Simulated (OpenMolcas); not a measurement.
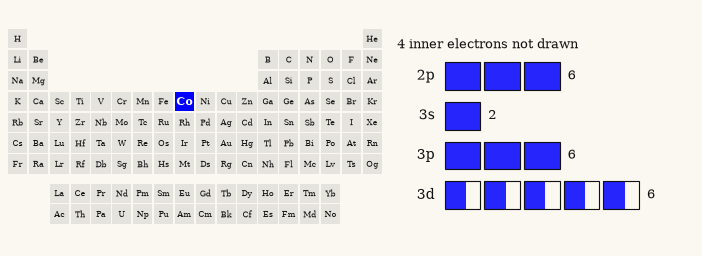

**Figure 1.** Left, the place of cobalt in the periodic table; right, the outer shells of the leading configuration of the lowest level: a box for each of the 2l + 1 orbitals, shaded by the share of the shell that is filled, with the electron count at the right.

## Run report: Co³⁺, multiconfigurational calculation

System: Co³⁺, among 6 point charges of −1.43 e at 2.04 Å, trigonal prism (D3h), axial distortion 0.89, whose field is part of the energies.
Method: state-averaged SS-CASPT2, IPEA shift 0.25, imaginary shift 0.1 hartree, closed shells 3s 3p correlated, active space 6 electrons in the shell 3d, basis ANO-RCC-VDZP, DKH2 scalar Hamiltonian, spin-orbit coupling by RASSI with atomic mean-field integrals (OpenMolcas).

Input file:
```
&GATEWAY
Coord
1

Co 0.0 0.0 0.0
Basis=ANO-RCC-VDZP
Group=NoSym
NoMove
AngMom=0.0 0.0 0.0
AMFI
XField
6 Angstrom 0
1.409374 0.000000 1.474878 -1.430000
-0.704687 1.220554 1.474878 -1.430000
-0.704687 -1.220554 1.474878 -1.430000
1.409374 0.000000 -1.474878 -1.430000
-0.704687 1.220554 -1.474878 -1.430000
-0.704687 -1.220554 -1.474878 -1.430000
&SEWARD
&RASSCF
FileOrb=start.orb
Symmetry=1
Spin=5
nActEl=6 0 0
Inactive=9
Ras2=5
CIRoot=5 5 1
SDav=5
CIMx=300
Iter=120 100
PrWF=0.3
OrbListing=Nothing
MaxOrb=0
>>> COPY $Project.JobIph JOB001
&RASSCF
FileOrb=start.orb
Symmetry=1
Spin=3
nActEl=6 0 0
Inactive=9
Ras2=5
CIRoot=45 45 1
SDav=45
CIMx=300
Iter=120 100
PrWF=0.3
OrbListing=Nothing
MaxOrb=0
>>> COPY $Project.JobIph JOB002
&RASSCF
FileOrb=start.orb
Symmetry=1
Spin=1
nActEl=6 0 0
Inactive=9
Ras2=5
CIRoot=50 50 1
SDav=50
CIMx=300
Iter=120 100
PrWF=0.3
OrbListing=Nothing
MaxOrb=0
>>> COPY $Project.JobIph JOB003
&RASSI
NrOfJobIphs=3 5 45 50
1 2 3 4 5
1 2 3 4 5 6 7 8 9 10 11 12 13 14 15 16 17 18 19 20 21 22 23 24 25 26 27
28 29 30 31 32 33 34 35 36 37 38 39 40 41 42 43 44 45
1 2 3 4 5 6 7 8 9 10 11 12 13 14 15 16 17 18 19 20 21 22 23 24 25 26 27
28 29 30 31 32 33 34 35 36 37 38 39 40 41 42 43 44 45 46 47 48 49 50
IphNames
JOB001
JOB002
JOB003
EJob
SpinOrbit
DIPRint=1.0
SOCoupling=1000.0
Subsets=2
Property=9
'ANGMOM' 1 'ANGMOM' 2 'ANGMOM' 3 'MLTPL  1' 1 'MLTPL  1' 2 'MLTPL  1' 3
'AMFI' 1 'AMFI' 2 'AMFI' 3
SOProperty=3
'ANGMOM' 1 'ANGMOM' 2 'ANGMOM' 3
>>> COPY JOB001 $Project.JobIph
&CASPT2
Multistate=5 1 2 3 4 5
NoMult
Frozen=5
IPEA=0.25
Imaginary=0.1
MaxIter=60
WThr=0.0 0.3 0.05
PrWF=0.5
NoMix
>>> COPY JOB002 $Project.JobIph
&CASPT2
Multistate=45 1 2 3 4 5 6 7 8 9 10 11 12 13 14 15 16 17 18 19 20 21 22
23 24 25 26 27 28 29 30 31 32 33 34 35 36 37 38 39 40 41 42 43 44 45
NoMult
Frozen=5
IPEA=0.25
Imaginary=0.1
MaxIter=60
WThr=0.0 0.3 0.05
PrWF=0.5
NoMix
>>> COPY JOB003 $Project.JobIph
&CASPT2
Multistate=50 1 2 3 4 5 6 7 8 9 10 11 12 13 14 15 16 17 18 19 20 21 22
23 24 25 26 27 28 29 30 31 32 33 34 35 36 37 38 39 40 41 42 43 44 45 46
47 48 49 50
NoMult
Frozen=5
IPEA=0.25
Imaginary=0.1
MaxIter=60
WThr=0.0 0.3 0.05
PrWF=0.5
NoMix
```

The file start.orb holds starting orbitals from an earlier step. A driver script formed the levels outside the program, from RASSI's spin-orbit matrix and the CASPT2 energies (for multi-state variants, the effective Hamiltonian), averaged over the components of each term or state. The log and the time are those of the CASPT2 step.

Hardware: 1 thread of Intel Xeon (Emerald Rapids), 128 GiB of memory available, shared host.

Command:
```bash
OMP_NUM_THREADS=1 MOLCAS_MEM=1689 MOLCAS_PROJECT=a pymolcas a.inp > a.log  # once for each step of the input, in one work folder
```

Output (extracts):
```
--- CASPT2 ---
Orbital specifications:
      -----------------------

      Symmetry species                           1
                                                 a
      Frozen orbitals                            5
      Inactive orbitals                          4
      Active orbitals                            5
      Secondary orbitals                        20
      Deleted orbitals                           0
      Number of basis functions                 34
Type of calculation                        SS-CASPT2
      Fock operator                              state-specific
      IPEA shift                                 0.25
      Real shift                                 0.00
      Imaginary shift                            0.10
      The input orbitals will be transformed to quasi-canonical
Reference energy:       -1396.5414896367
      E2 (Non-variational):      -0.3099625856
      Shift correction:          -0.0000841896
      E2 (Variational):          -0.3100467752
      Total energy:           -1396.8515364119
      Residual norm:              0.0000004288
      Reference weight:           0.95649
      Contributions to the CASPT2 correlation energy
      Active & Virtual Only:         -0.0942553354
      One Inactive Excited:          -0.1498579267
      Two Inactive Excited:          -0.0658493235
Reference energy:       -1396.5414896362
      E2 (Non-variational):      -0.3101159183
      Shift correction:          -0.0000843417
      E2 (Variational):          -0.3102002600
      Total energy:           -1396.8516898961
      Residual norm:              0.0000004294
      Reference weight:           0.95644
      Contributions to the CASPT2 correlation energy
      Active & Virtual Only:         -0.0942768779
      One Inactive Excited:          -0.1498575100
      Two Inactive Excited:          -0.0659815304
::    CASPT2 Root  1     Total energy:  -1396.85153641
::    CASPT2 Root  2     Total energy:  -1396.85168990
::    CASPT2 Root  3     Total energy:  -1396.82509693
::    CASPT2 Root  4     Total energy:  -1396.82194916
::    CASPT2 Root  5     Total energy:  -1396.82194916
--- CASPT2 ---
Orbital specifications:
      -----------------------

      Symmetry species                           1
                                                 a
      Frozen orbitals                            5
      Inactive orbitals                          4
      Active orbitals                            5
      Secondary orbitals                        20
      Deleted orbitals                           0
      Number of basis functions                 34
Type of calculation                        SS-CASPT2
      Fock operator                              state-specific
      IPEA shift                                 0.25
      Real shift                                 0.00
      Imaginary shift                            0.10
      The input orbitals will be transformed to quasi-canonical
Reference energy:       -1396.4182719052
      E2 (Non-variational):      -0.3152681791
      Shift correction:          -0.0000848520
      E2 (Variational):          -0.3153530311
      Total energy:           -1396.7336249363
      Residual norm:              0.0000001135
      Reference weight:           0.95564
      Contributions to the CASPT2 correlation energy
      Active & Virtual Only:         -0.0940435130
      One Inactive Excited:          -0.1603681261
      Two Inactive Excited:          -0.0608565400
Reference energy:       -1396.4182652731
      E2 (Non-variational):      -0.3152740922
      Shift correction:          -0.0000849170
      E2 (Variational):          -0.3153590091
      Total energy:           -1396.7336242823
      Residual norm:              0.0000001135
      Reference weight:           0.95563
      Contributions to the CASPT2 correlation energy
      Active & Virtual Only:         -0.0940522676
      One Inactive Excited:          -0.1603699498
      Two Inactive Excited:          -0.0608518748
::    CASPT2 Root  1     Total energy:  -1396.73362494
::    CASPT2 Root  2     Total energy:  -1396.73362428
::    CASPT2 Root  3     Total energy:  -1396.73547086
::    CASPT2 Root  4     Total energy:  -1396.73547083
::    CASPT2 Root  5     Total energy:  -1396.73160649
::    CASPT2 Root  6     Total energy:  -1396.73170053
::    CASPT2 Root  7     Total energy:  -1396.73265163
::    CASPT2 Root  8     Total energy:  -1396.73056204
::    CASPT2 Root  9     Total energy:  -1396.73054765
::    CASPT2 Root 10     Total energy:  -1396.71763838
::    CASPT2 Root 11     Total energy:  -1396.71752075
::    CASPT2 Root 12     Total energy:  -1396.72219080
::    CASPT2 Root 13     Total energy:  -1396.72223977
::    CASPT2 Root 14     Total energy:  -1396.72972412
::    CASPT2 Root 15     Total energy:  -1396.72227564
::    CASPT2 Root 16     Total energy:  -1396.72221590
::    CASPT2 Root 17     Total energy:  -1396.71988091
::    CASPT2 Root 18     Total energy:  -1396.71987227
::    CASPT2 Root 19     Total energy:  -1396.71300843
::    CASPT2 Root 20     Total energy:  -1396.71300831
::    CASPT2 Root 21     Total energy:  -1396.70638126
::    CASPT2 Root 22     Total energy:  -1396.70422181
::    CASPT2 Root 23     Total energy:  -1396.70155927
::    CASPT2 Root 24     Total energy:  -1396.70155928
::    CASPT2 Root 25     Total energy:  -1396.69813090
::    CASPT2 Root 26     Total energy:  -1396.69819047
::    CASPT2 Root 27     Total energy:  -1396.69748423
::    CASPT2 Root 28     Total energy:  -1396.69749276
::    CASPT2 Root 29     Total energy:  -1396.68982122
::    CASPT2 Root 30     Total energy:  -1396.68981704
--- CASPT2 ---
Orbital specifications:
      -----------------------

      Symmetry species                           1
                                                 a
      Frozen orbitals                            5
      Inactive orbitals                          4
      Active orbitals                            5
      Secondary orbitals                        20
      Deleted orbitals                           0
      Number of basis functions                 34
Type of calculation                        SS-CASPT2
      Fock operator                              state-specific
      IPEA shift                                 0.25
      Real shift                                 0.00
      Imaginary shift                            0.10
      The input orbitals will be transformed to quasi-canonical
Reference energy:       -1396.3676990431
      E2 (Non-variational):      -0.3160242714
      Shift correction:          -0.0000966750
      E2 (Variational):          -0.3161209465
      Total energy:           -1396.6838199896
      Residual norm:              0.0000004830
      Reference weight:           0.95510
      Contributions to the CASPT2 correlation energy
      Active & Virtual Only:         -0.0937942003
      One Inactive Excited:          -0.1645813401
      Two Inactive Excited:          -0.0576487311
Reference energy:       -1396.3657096936
      E2 (Non-variational):      -0.3164320645
      Shift correction:          -0.0000900976
      E2 (Variational):          -0.3165221621
      Total energy:           -1396.6822318556
      Residual norm:              0.0000007455
      Reference weight:           0.95522
      Contributions to the CASPT2 correlation energy
      Active & Virtual Only:         -0.0934612606
      One Inactive Excited:          -0.1654528972
      Two Inactive Excited:          -0.0575179067
::    CASPT2 Root  1     Total energy:  -1396.68381999
::    CASPT2 Root  2     Total energy:  -1396.68223186
::    CASPT2 Root  3     Total energy:  -1396.68223141
::    CASPT2 Root  4     Total energy:  -1396.67718205
::    CASPT2 Root  5     Total energy:  -1396.67713994
::    CASPT2 Root  6     Total energy:  -1396.67872576
::    CASPT2 Root  7     Total energy:  -1396.67872452
::    CASPT2 Root  8     Total energy:  -1396.67587577
::    CASPT2 Root  9     Total energy:  -1396.67587238
::    CASPT2 Root 10     Total energy:  -1396.66534024
::    CASPT2 Root 11     Total energy:  -1396.66532898
::    CASPT2 Root 12     Total energy:  -1396.66568159
::    CASPT2 Root 13     Total energy:  -1396.66573071
::    CASPT2 Root 14     Total energy:  -1396.65751636
::    CASPT2 Root 15     Total energy:  -1396.65766781
::    CASPT2 Root 16     Total energy:  -1396.65625084
::    CASPT2 Root 17     Total energy:  -1396.65624981
::    CASPT2 Root 18     Total energy:  -1396.66926485
::    CASPT2 Root 19     Total energy:  -1396.66189727
::    CASPT2 Root 20     Total energy:  -1396.66189526
::    CASPT2 Root 21     Total energy:  -1396.64705175
::    CASPT2 Root 22     Total energy:  -1396.64706183
::    CASPT2 Root 23     Total energy:  -1396.65105093
::    CASPT2 Root 24     Total energy:  -1396.63724835
::    CASPT2 Root 25     Total energy:  -1396.63724835
::    CASPT2 Root 26     Total energy:  -1396.63606021
::    CASPT2 Root 27     Total energy:  -1396.63663061
::    CASPT2 Root 28     Total energy:  -1396.63643001
::    CASPT2 Root 29     Total energy:  -1396.61415321
::    CASPT2 Root 30     Total energy:  -1396.60862941
```

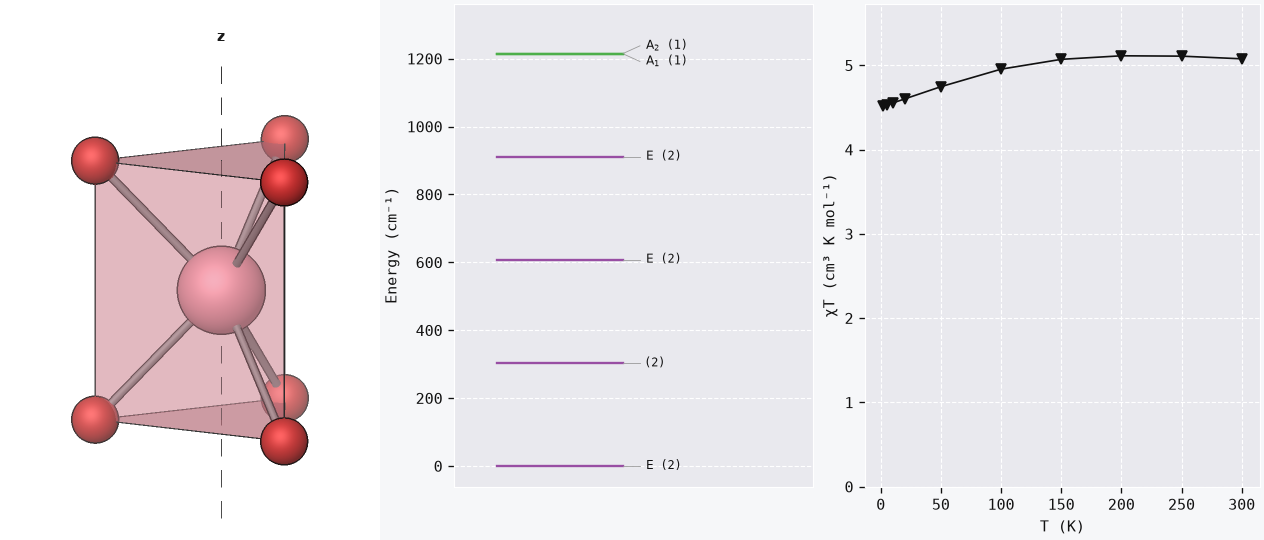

**Figure 2.** Co³⁺ (3d⁶) among 6 point charges of −1.43 e at 2.04 Å, arranged as: trigonal prism (D3h), axial distortion 0.89, with its levels and susceptibility. Labels give the representation in O, Td, D4 or D3 as the site allows (double group for half-integer spin) where it could be assigned and, in brackets, the degeneracy; spin-free states, where drawn, share the zero of the spin-orbit levels. Powder susceptibility by Van Vleck's formula. The ground level is E, doubly degenerate, 100 % from states of spin multiplicity 5. Its principal g values are 0.00, 0.00 and 12.00, easy-axis. The next level lies at 304 cm⁻¹. χT is 4.51 cm³ K mol⁻¹ at 2 K and 5.08 at 300 K, an effective moment of 6.37 μB.

Results in brief:

| quantity | value |
| --- | --- |
| outcome | converged |
| energy of the lowest spin-free term | −1396.85161 hartree |
| energy of the lowest spin-orbit level | −1396.85467 hartree |
| CASPT2 correlation energy | −0.3101 hartree |
| largest spread among components of a term | 44.0 cm⁻¹ |
| lowest reference weight | 0.947 |
| wall time | 8 s |

Remarks:

Limits: point charges lack covalency, field too small at true ligand charges; small active space favours high spin, ground spin may be wrong.
